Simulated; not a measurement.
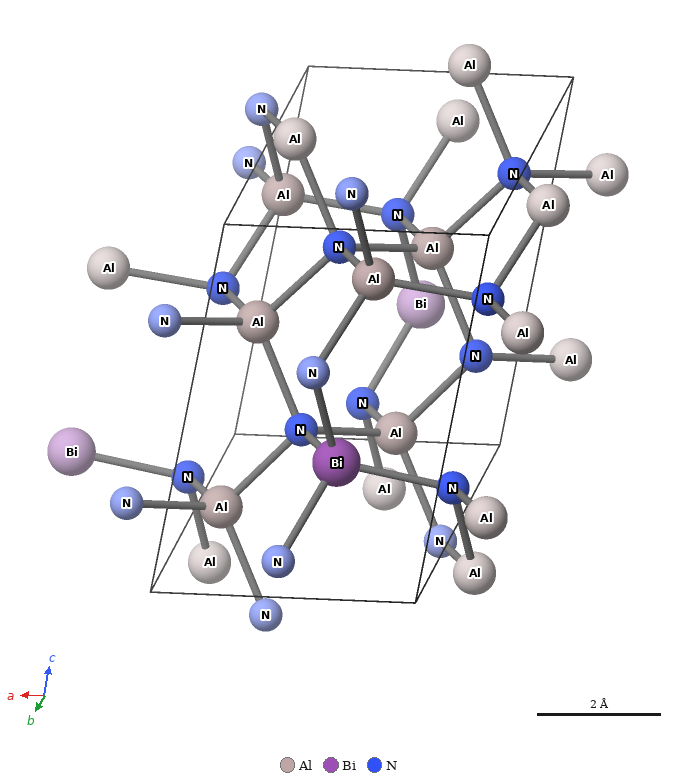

Fig. 1: The structure as given in the input (ball-and-stick view of the cell of the calculation, seen at an oblique angle; neighbours outside the cell are drawn fainter).

**Al₆BiN₈: geometry relaxation (part 1 of 3)**

- system: Al₆BiN₈ (defect cell, 15 atoms in the cell)
- method: DFT PBE, scalar-relativistic, plane waves, PAW, spin-polarised

The structure derives from a Materials Project entry. It belongs to a series of runs on one base structure; here: Bi on a Ga site beside a Ga vacancy, charge +0, atoms relaxed.

**Log**
```
Engine: dft, x86_64-unknown-linux-gnu
Pseudopotentials: kind: paw
Pseudopotential: Al, paw, valence charge 3, recommended cutoff 420 eV (normal), Al.paw
Pseudopotential: Bi, paw, valence charge 15, recommended cutoff 420 eV (normal), Bi.paw
Pseudopotential: N, paw, valence charge 5, recommended cutoff 420 eV (normal), N.paw
Functional definition: PBE
  parameter kappa = 0.804
  parameter beta = 0.06672455060314922
  exchange = pbe_x(kappa = kappa, mu = beta*pi^2/3)
  correlation = pbe_c(beta = beta)
Crystal: 15 atoms, lattice volume = 174.756 Å³
Basis set: ecut = 420 eV, 3389 PW (Γ), exchange–correlation on 80×80×90 points (8 copies of the dense FFT grid, shifted against one another)
Bands: 52, of which v1, the nominal top of the filled ones, is band 37 counted from 1 (36 counted from 0)
Symmetry: 2 space group operations
Space group: Cm (ITA 8), of the structure as read, at distance tolerance 5.6e-5 Å
Magnetic group: BNS 8.32 (UNI 39), of the structure as read, at distance tolerance 5.6e-5 Å
k-points: 4 of 8 (time reversal used)
Non-local potential: Al, projectors of the file, l = 0: 2, l = 1: 2, l = 2: 1
Non-local potential: Bi, projectors of the file, l = 0: 2, l = 1: 2, l = 2: 2, l = 3: 2
Non-local potential: N, projectors of the file, l = 0: 2, l = 1: 2, l = 2: 1
PAW form: soft (Blöchl's): semilocal exchange-correlation on the pseudo side does not see the compensation charge
PAW one-centre angular grid: Al, 110 points (default); XC on 64 Gauss nodes
PAW one-centre angular grid: Bi, 590 points (default); XC on 64 Gauss nodes
PAW one-centre angular grid: N, 110 points (default); XC on 64 Gauss nodes
Initial density: superposition of atomic densities (chi_scale 0.1, normalization cell, long waves kept (reshape's long-wave potential 0.04 eV rms))
Starting moments: Σ|m| = 1 μB on 1 of 15 sites
Initial wavefunctions: pseudopotential atomic-orbital guess
Functional: x = pbe(κ = 0.804, μ = 0.2195149727645171), c = pbe(β = 0.06672455060314922)
SCF iter   1: F=—  HF=-18710.277413 eV  |F-HF|=—  |Δ(HF+E_count)|=         —  Δρ=6.38e-2 (↑6.26e-2 ↓6.38e-2)  dr2=3.17e1  dr2_m=3.91e-1  M=0.002 μB ∫|m|=0.081 μB  β_m=0.30  ethr=3.10e-3  ⟨swp⟩=6.2  Hψ=1827  notcnv=0  defer=36
preconditioner: auto → Resta (q_TF=auto, 2.359 Å⁻¹)  ε∞=3.4  [insulator: Δε(μ)=0.076 eV  Ē_g=15.440 eV  σ=0.020 eV  W_gap=0.99  n_scr=44 (ndim 8)  ℏωp=24.0 eV  f_vac=0.000  D(μ)=0.43/eV (n_scr^D=0)  ε∞_Penn≈3.4]
spin=Collinear: Resta preconditioning applied to the charge; magnetization (m = ρ↑ − ρ↓) channel mixes plain (no charge-response kernel on spin).
SCF iter   2: F=—  HF=-18703.189005 eV  |F-HF|=—  |Δ(HF+E_count)|=    7.09e0  Δρ=3.28e-2 (↑3.13e-2 ↓3.28e-2)  dr2=7.65e0  dr2_m=1.94e-1  M=0.000 μB ∫|m|=0.067 μB  β_m=0.30  ethr=3.10e-3  ⟨swp⟩=3.0  Hψ=848  notcnv=0  defer=55
SCF iter   3: F=—  HF=-18701.373247 eV  |F-HF|=—  |Δ(HF+E_count)|=    1.82e0  Δρ=1.94e-2 (↑1.81e-2 ↓1.94e-2)  dr2=1.51e0  dr2_m=9.62e-2  M=0.028 μB ∫|m|=0.065 μB  β_m=0.30  ethr=3.10e-3  ⟨swp⟩=3.0  Hψ=713  notcnv=0  defer=55
SCF iter   4: F=—  HF=-18701.256643 eV  |F-HF|=—  |Δ(HF+E_count)|=   1.17e-1  Δρ=1.35e-2 (↑1.28e-2 ↓1.35e-2)  dr2=6.54e-1  dr2_m=4.80e-2  M=0.000 μB ∫|m|=0.045 μB  β_m=0.30  ethr=2.07e-3  ⟨swp⟩=1.2  Hψ=498  notcnv=0  defer=55
SCF iter   5: F=—  HF=-18701.208403 eV  |F-HF|=—  |Δ(HF+E_count)|=   4.82e-2  Δρ=4.76e-3 (↑4.76e-3 ↓4.02e-3)  dr2=2.56e-2  dr2_m=2.39e-2  M=0.000 μB ∫|m|=0.035 μB  β_m=0.30  ethr=8.95e-4  ⟨swp⟩=3.0  Hψ=714  notcnv=0  defer=56
SCF iter   6: F=—  HF=-18701.215830 eV  |F-HF|=—  |Δ(HF+E_count)|=   7.43e-3  Δρ=3.27e-3 (↑3.27e-3 ↓2.72e-3)  dr2=6.91e-3  dr2_m=1.19e-2  M=0.000 μB ∫|m|=0.028 μB  β_m=0.30  ethr=3.51e-5  ⟨swp⟩=2.1  Hψ=429  notcnv=0  defer=56
Mixer restart at iter 6: flushing history
spin-set hold released at iteration 6 (site moments contracting): the magnetisation degrees of freedom join the quasi-Newton model from the next iteration; the mixer history was flushed
SCF iter   7: F=—  HF=-18701.218523 eV  |F-HF|=—  |Δ(HF+E_count)|=   2.69e-3  Δρ=2.29e-3 (↑2.29e-3 ↓1.96e-3)  dr2=3.55e-3  dr2_m=5.93e-3  M=0.000 μB ∫|m|=0.023 μB  β_m=0.65  ethr=9.46e-6  ⟨swp⟩=1.0  Hψ=416  notcnv=0  defer=56
SCF iter   8: F=—  HF=-18701.224902 eV  |F-HF|=—  |Δ(HF+E_count)|=   6.38e-3  Δρ=1.44e-3 (↑1.44e-3 ↓1.44e-3)  dr2=2.15e-2  dr2_m=1.83e-5  M=0.000 μB ∫|m|=0.009 μB  β_m=0.65  ethr=4.87e-6  ⟨swp⟩=2.0  Hψ=720  notcnv=0  defer=56
SCF iter   9: F=—  HF=-18701.223162 eV  |F-HF|=—  |Δ(HF+E_count)|=   1.74e-3  Δρ=1.88e-4 (↑1.88e-4 ↓1.79e-4)  dr2=2.89e-4  dr2_m=5.04e-6  M=0.000 μB ∫|m|=0.008 μB  β_m=0.75  ethr=4.87e-6  ⟨swp⟩=2.0  Hψ=592  notcnv=0  defer=56
SCF iter  10: F=—  HF=-18701.223275 eV  |F-HF|=—  |Δ(HF+E_count)|=   1.14e-4  Δρ=8.50e-5 (↑8.50e-5 ↓8.17e-5)  dr2=4.54e-5  dr2_m=7.76e-7  M=0.000 μB ∫|m|=0.007 μB  β_m=0.73  ethr=3.96e-7  ⟨swp⟩=2.0  Hψ=530  notcnv=0  defer=56
SCF iter  11: F=—  HF=-18701.223289 eV  |F-HF|=—  |Δ(HF+E_count)|=   1.40e-5  Δρ=2.28e-5 (↑2.23e-5 ↓2.28e-5)  dr2=3.21e-6  dr2_m=1.83e-7  M=0.000 μB ∫|m|=0.007 μB  β_m=0.74  ethr=1.37e-8  ⟨swp⟩=20.6  Hψ=4162  notcnv=0
SCF iter  12: F=—  HF=-18701.223291 eV  |F-HF|=—  |Δ(HF+E_count)|=   1.65e-6  Δρ=1.03e-5 (↑1.03e-5 ↓8.49e-6)  dr2=2.06e-7  dr2_m=1.03e-7  M=0.000 μB ∫|m|=0.008 μB  β_m=0.80  ethr=4.40e-9  ⟨swp⟩=11.0  Hψ=3086  notcnv=0
SCF iter  13: F=—  HF=-18701.223291 eV  |F-HF|=—  |Δ(HF+E_count)|=   2.05e-7  Δρ=9.73e-6 (↑9.73e-6 ↓8.90e-6)  dr2=1.36e-7  dr2_m=1.13e-7  M=0.000 μB ∫|m|=0.008 μB  β_m=0.90  ethr=2.82e-10  ⟨swp⟩=9.1  Hψ=2550  notcnv=0
SCF iter  14: F=—  HF=-18701.223291 eV  |F-HF|=—  |Δ(HF+E_count)|=   1.74e-7  Δρ=9.91e-6 (↑9.23e-6 ↓9.91e-6)  dr2=8.62e-8  dr2_m=1.31e-7  M=0.000 μB ∫|m|=0.009 μB  β_m=0.95  ethr=1.86e-10  ⟨swp⟩=9.5  Hψ=2539  notcnv=0
SCF iter  15: F=—  HF=-18701.223292 eV  |F-HF|=—  |Δ(HF+E_count)|=   2.87e-7  Δρ=1.05e-5 (↑1.05e-5 ↓1.05e-5)  dr2=5.93e-8  dr2_m=1.63e-7  M=0.000 μB ∫|m|=0.010 μB  β_m=0.98  ethr=1.18e-10  ⟨swp⟩=9.9  Hψ=2641  notcnv=0
SCF iter  16: F=-18701.223292 eV  HF=-18701.223293 eV  |F-HF|=1.28e-6  |Δ(HF+E_count)|=   1.24e-6  Δρ=2.60e-5 (↑2.60e-5 ↓3.49e-6)  dr2=1.66e-6  dr2_m=2.94e-7  M=0.000 μB ∫|m|=0.013 μB  β_m=0.99  ethr=8.12e-11  ⟨swp⟩=10.9  Hψ=2952  notcnv=0  recentre
SCF iter  17: F=-18701.223293 eV  HF=-18701.223293 eV  |F-HF|=1.65e-7  |Δ(HF+E_count)|=   9.62e-8  Δρ=1.55e-5 (↑1.16e-5 ↓1.55e-5)  dr2=4.76e-8  dr2_m=2.92e-7  M=0.000 μB ∫|m|=0.013 μB  β_m=0.99  ethr=8.12e-11  ⟨swp⟩=9.0  Hψ=2364  notcnv=0
SCF iter  18: F=-18701.223296 eV  HF=-18701.223296 eV  |F-HF|=4.19e-7  |Δ(HF+E_count)|=   3.08e-6  Δρ=2.03e-5 (↑2.03e-5 ↓1.97e-5)  dr2=2.84e-8  dr2_m=6.33e-7  M=0.000 μB ∫|m|=0.019 μB  β_m=1.00  ethr=6.52e-11  ⟨swp⟩=12.2  Hψ=3071  notcnv=0
SCF iter  19: F=-18701.223306 eV  HF=-18701.223305 eV  |F-HF|=1.05e-6  |Δ(HF+E_count)|=   8.61e-6  Δρ=3.35e-5 (↑3.35e-5 ↓2.94e-5)  dr2=6.11e-8  dr2_m=1.58e-6  M=0.000 μB ∫|m|=0.030 μB  β_m=1.00  ethr=3.89e-11  ⟨swp⟩=13.0  Hψ=3232  notcnv=0
SCF iter  20: F=-18701.223333 eV  HF=-18701.223331 eV  |F-HF|=2.44e-6  |Δ(HF+E_count)|=   2.59e-5  Δρ=6.01e-5 (↑6.01e-5 ↓4.45e-5)  dr2=6.77e-7  dr2_m=4.37e-6  M=0.000 μB ∫|m|=0.051 μB  β_m=1.00  ethr=3.89e-11  ⟨swp⟩=14.0  Hψ=3623  notcnv=0
SCF iter  21: F=-18701.223413 eV  HF=-18701.223412 eV  |F-HF|=1.13e-6  |Δ(HF+E_count)|=   8.11e-5  Δρ=1.16e-4 (↑1.16e-4 ↓6.08e-5)  dr2=8.58e-6  dr2_m=1.25e-5  M=0.000 μB ∫|m|=0.089 μB  β_m=1.00  ethr=3.89e-11  ⟨swp⟩=14.9  Hψ=3998  notcnv=0
SCF iter  22: F=-18701.223622 eV  HF=-18701.223654 eV  |F-HF|=3.19e-5  |Δ(HF+E_count)|=   2.43e-4  Δρ=2.17e-4 (↑2.17e-4 ↓7.15e-5)  dr2=6.24e-5  dr2_m=3.18e-5  M=0.001 μB ∫|m|=0.159 μB  β_m=1.00  ethr=3.89e-11  ⟨swp⟩=16.4  Hψ=4287  notcnv=0
SCF iter  23: F=-18701.224303 eV  HF=-18701.224213 eV  |F-HF|=9.05e-5  |Δ(HF+E_count)|=   5.58e-4  Δρ=3.62e-4 (↑3.62e-4 ↓3.03e-4)  dr2=4.04e-5  dr2_m=1.64e-4  M=0.020 μB ∫|m|=0.272 μB  β_m=1.00  ethr=3.89e-11  ⟨swp⟩=6.1  Hψ=1508  notcnv=0
SCF iter  24: F=-18701.229937 eV  HF=-18701.226902 eV  |F-HF|=3.03e-3  |Δ(HF+E_count)|=   2.69e-3  Δρ=2.79e-3 (↑2.54e-3 ↓2.79e-3)  dr2=5.42e-3  dr2_m=1.04e-2  M=0.209 μB ∫|m|=0.521 μB  β_m=1.00  ethr=3.89e-11  ⟨swp⟩=6.6  Hψ=1747  notcnv=0  defer=13
SCF iter  25: F=-18701.178923 eV  HF=-18701.230113 eV  |F-HF|=5.12e-2  |Δ(HF+E_count)|=   3.21e-3  Δρ=3.65e-3 (↑2.07e-3 ↓3.65e-3)  dr2=6.28e-2  dr2_m=2.16e-3  M=0.006 μB ∫|m|=0.733 μB  β_m=1.00  ethr=3.89e-11  ⟨swp⟩=7.4  Hψ=1934  notcnv=0  defer=26  recentre
SCF iter  26: F=-18701.175907 eV  HF=-18701.236086 eV  |F-HF|=6.02e-2  |Δ(HF+E_count)|=   5.97e-3  Δρ=6.90e-3 (↑6.23e-3 ↓6.90e-3)  dr2=1.14e-1  dr2_m=5.27e-2  M=0.491 μB ∫|m|=0.729 μB  β_m=1.00  ethr=3.89e-11  ⟨swp⟩=6.6  Hψ=1892  notcnv=0  defer=54  recentre
SCF iter  27: F=-18701.224011 eV  HF=-18701.230032 eV  |F-HF|=6.02e-3  |Δ(HF+E_count)|=   6.05e-3  Δρ=3.28e-3 (↑3.23e-3 ↓3.28e-3)  dr2=1.79e-2  dr2_m=1.40e-2  M=0.260 μB ∫|m|=0.552 μB  β_m=0.20  ethr=3.89e-11  ⟨swp⟩=6.8  Hψ=1853  notcnv=0  defer=54  recentre
SCF iter  28: F=-18701.229468 eV  HF=-18701.229447 eV  |F-HF|=2.15e-5  |Δ(HF+E_count)|=   5.85e-4  Δρ=4.27e-3 (↑3.68e-3 ↓4.27e-3)  dr2=1.89e-2  dr2_m=2.27e-2  M=0.340 μB ∫|m|=0.577 μB  β_m=0.11  ethr=3.89e-11  ⟨swp⟩=6.9  Hψ=1803  notcnv=0  defer=54  recentre
SCF iter  29: F=-18701.227006 eV  HF=-18701.227950 eV  |F-HF|=9.44e-4  |Δ(HF+E_count)|=   1.50e-3  Δρ=3.80e-3 (↑3.28e-3 ↓3.80e-3)  dr2=1.61e-2  dr2_m=1.77e-2  M=0.283 μB ∫|m|=0.552 μB  β_m=0.02  ethr=3.89e-11  ⟨swp⟩=5.2  Hψ=1330  notcnv=0  defer=54  recentre
SCF iter  30: F=-18701.230235 eV  HF=-18701.227278 eV  |F-HF|=2.96e-3  |Δ(HF+E_count)|=   6.72e-4  Δρ=3.05e-3 (↑2.75e-3 ↓3.05e-3)  dr2=7.05e-3  dr2_m=1.23e-2  M=0.232 μB ∫|m|=0.531 μB  β_m=0.02  ethr=3.89e-11  ⟨swp⟩=4.0  Hψ=1012  notcnv=0  defer=54
SCF iter  31: F=-18701.231213 eV  HF=-18701.228024 eV  |F-HF|=3.19e-3  |Δ(HF+E_count)|=   7.46e-4  Δρ=3.42e-3 (↑3.06e-3 ↓3.42e-3)  dr2=9.33e-3  dr2_m=1.53e-2  M=0.268 μB ∫|m|=0.547 μB  β_m=0.04  ethr=3.89e-11  ⟨swp⟩=4.4  Hψ=1076  notcnv=0  defer=54
SCF iter  32: F=-18701.233365 eV  HF=-18701.229654 eV  |F-HF|=3.71e-3  |Δ(HF+E_count)|=   1.63e-3  Δρ=4.02e-3 (↑3.55e-3 ↓4.02e-3)  dr2=1.34e-2  dr2_m=2.09e-2  M=0.329 μB ∫|m|=0.576 μB  β_m=0.11  ethr=3.89e-11  ⟨swp⟩=5.1  Hψ=1171  notcnv=0  defer=54
SCF iter  33: F=-18701.232398 eV  HF=-18701.227561 eV  |F-HF|=4.84e-3  |Δ(HF+E_count)|=   2.09e-3  Δρ=2.82e-3 (↑2.69e-3 ↓2.82e-3)  dr2=3.97e-3  dr2_m=1.16e-2  M=0.234 μB ∫|m|=0.533 μB  β_m=0.10  ethr=3.89e-11  ⟨swp⟩=5.6  Hψ=1351  notcnv=0  defer=54  recentre
SCF iter  34: F=-18701.238842 eV  HF=-18701.233248 eV  |F-HF|=5.59e-3  |Δ(HF+E_count)|=   5.69e-3  Δρ=4.69e-3 (↑4.12e-3 ↓4.69e-3)  dr2=1.77e-2  dr2_m=2.86e-2  M=0.415 μB ∫|m|=0.620 μB  β_m=0.19  ethr=3.89e-11  ⟨swp⟩=6.0  Hψ=1564  notcnv=0  defer=54
SCF iter  35: F=-18701.251349 eV  HF=-18701.241746 eV  |F-HF|=9.60e-3  |Δ(HF+E_count)|=   8.50e-3  Δρ=4.71e-3 (↑4.21e-3 ↓4.71e-3)  dr2=1.42e-2  dr2_m=2.99e-2  M=0.495 μB ∫|m|=0.663 μB  β_m=0.46  ethr=3.89e-11  ⟨swp⟩=6.1  Hψ=1591  notcnv=0  defer=54
SCF iter  36: F=-18701.254985 eV  HF=-18701.259351 eV  |F-HF|=4.37e-3  |Δ(HF+E_count)|=   1.76e-2  Δρ=4.95e-3 (↑4.28e-3 ↓4.95e-3)  dr2=3.08e-2  dr2_m=3.01e-2  M=0.655 μB ∫|m|=0.726 μB  β_m=0.85  ethr=3.89e-11  ⟨swp⟩=6.8  Hψ=1757  notcnv=0  defer=54
SCF iter  37: F=-18701.232139 eV  HF=-18701.259265 eV  |F-HF|=2.71e-2  |Δ(HF+E_count)|=   8.62e-5  Δρ=6.28e-3 (↑5.28e-3 ↓6.28e-3)  dr2=6.88e-2  dr2_m=4.40e-2  M=0.722 μB ∫|m|=0.755 μB  β_m=0.59  ethr=3.89e-11  ⟨swp⟩=6.1  Hψ=1561  notcnv=0  defer=55  recentre
SCF iter  38: F=-18701.241126 eV  HF=-18701.297236 eV  |F-HF|=5.61e-2  |Δ(HF+E_count)|=   3.80e-2  Δρ=5.79e-3 (↑5.79e-3 ↓5.51e-3)  dr2=9.74e-2  dr2_m=3.79e-2  M=1.000 μB ∫|m|=1.035 μB  ethr=3.89e-11  ⟨swp⟩=9.0  Hψ=3140  notcnv=0
Mixer restart at iter 38: flushing history
iteration 38: the SCF's residuals had fallen too slowly under its mixing. It goes on by minimising its free energy, and can end on another state than longer mixing would; under `scf.algorithm: density_mixing` no SCF does so, but by `scf.convergence.dm_fallback`
SCF iter  39: F=—  HF=-18701.330956 eV  |F-HF|=—  |Δ(HF+E_count)|=   3.37e-2  Δρ=1.26e-3 (↑1.21e-3 ↓1.26e-3)  dr2=5.37e-3  dr2_m=1.68e-3  M=1.000 μB ∫|m|=1.072 μB  ethr=3.89e-11  ⟨swp⟩=9.5  Hψ=4295  notcnv=0
SCF iter  40: F=—  HF=-18701.332408 eV  |F-HF|=—  |Δ(HF+E_count)|=   1.45e-3  Δρ=1.47e-4 (↑1.36e-4 ↓1.47e-4)  dr2=9.63e-5  dr2_m=1.19e-5  M=1.000 μB ∫|m|=1.086 μB  ethr=3.89e-11  ⟨swp⟩=6.9  Hψ=2774  notcnv=0
SCF iter  41: F=—  HF=-18701.332402 eV  |F-HF|=—  |Δ(HF+E_count)|=   6.35e-6  Δρ=2.11e-5 (↑2.11e-5 ↓1.08e-5)  dr2=8.43e-7  dr2_m=2.77e-7  M=1.000 μB ∫|m|=1.087 μB  ethr=3.89e-11  ⟨swp⟩=9.4  Hψ=3473  notcnv=0
SCF iter  42: F=-18701.332402 eV  HF=-18701.332402 eV  |F-HF|=2.62e-8  |Δ(HF+E_count)|=   3.32e-7  Δρ=2.67e-6 (↑2.56e-6 ↓2.67e-6)  dr2=3.43e-8  dr2_m=3.83e-9  M=1.000 μB ∫|m|=1.087 μB  ethr=3.89e-11  ⟨swp⟩=7.5  Hψ=2746  notcnv=0
SCF iter  43: F=-18701.332402 eV  HF=-18701.332402 eV  |F-HF|=2.62e-8  |Δ(HF+E_count)|=  3.64e-12  Δρ=2.67e-6 (↑2.56e-6 ↓2.67e-6)  dr2=3.43e-8  dr2_m=3.83e-9  M=1.000 μB ∫|m|=1.087 μB  ethr=3.89e-11  ⟨swp⟩=6.8  Hψ=2650  notcnv=0
at 19 of the mixer's solves, the last at iteration 37, it left a direction of its history that read negative out of its fit and stepped the other way along it
SCF 1 converged in 43 iterations: F = -18701.332402 eV  dr2 = 3.43e-8
  greatest PAW one-centre occupation: 0.991 electrons in one spin orbital (limit 2), on the Bi atom at site 6 (counted from 0), in its partial waves of l = 2
relax step   1: F+E_penalty+E_count = -18701.33240218 eV  Δ(F+E_penalty+E_count) = +0.000e0 eV  max|allowed force component| = 3.646e0 eV/Å  Δτ_max = 0.0000 Å  (43 SCF iters, dr2 threshold 1.00e-5 eV, accepted)
Initial density: handed on by an earlier stage of this run
Starting moments: Σ|m| = 1 μB on 1 of 15 sites; this step starts from the density that it was given
Initial wavefunctions: those handed on with the density
iter 1 solved again at ethr=1.25e-3 eV; its pass at ethr=3.10e-3 eV (dr2=9.12e-1 eV) is discarded
```

Cost: the PBE relaxation behind this (15 atoms in its input) took 89 s of wall time on 4 threads of Intel Xeon at 2.7 GHz, with a peak memory of 0.63 GiB. The command was `dft run input.yaml --threads 4 --pin off --max-ram 10240MiB --backend cpu --events-out ev --progress --plain --runs-dir out`. The host was shared, and the program was a development build.
